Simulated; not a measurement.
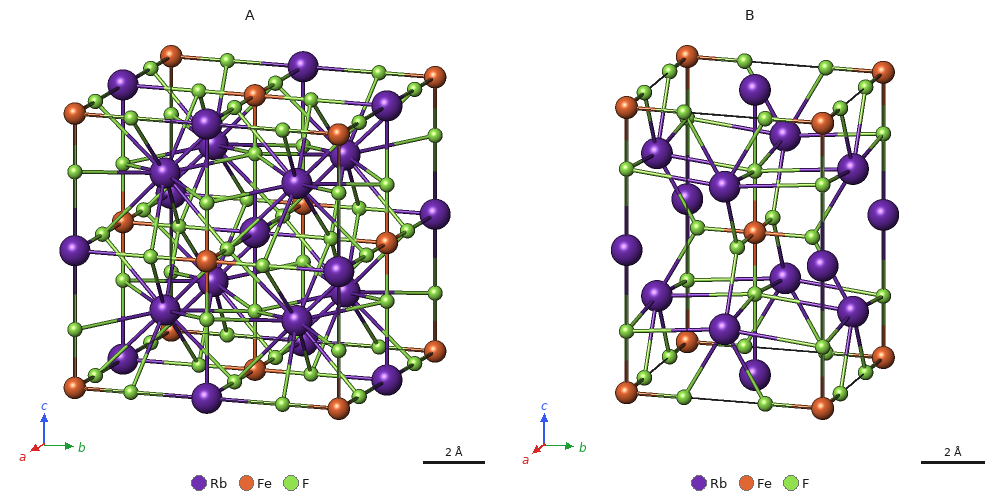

Two structures of Rb3FeF6, each relaxed to rest (conventional cells in solid outline, small ones repeated, not to one scale). Method: DFT PBE, scalar-relativistic, plane waves, PAW, with collinear spins.

**What are A and B?**

A: 40 atoms a cell on a face-centred cubic lattice, Fm-3m. B: 20 atoms a cell on a body-centred tetragonal lattice, I4/mmm.

**A or B: which is lower in energy?**

A is lower, by 51 meV/atom at this level of theory (energies at zero smearing). Volumes: A 19.8, B 20.8 Å³/atom.

Time and hardware: of two timed runs behind this (PBE cell relaxation), the shorter needed 3 min of wall time and the longer 6.6 min, on one thread of Arm Neoverse V2. Shared hosts; development build.
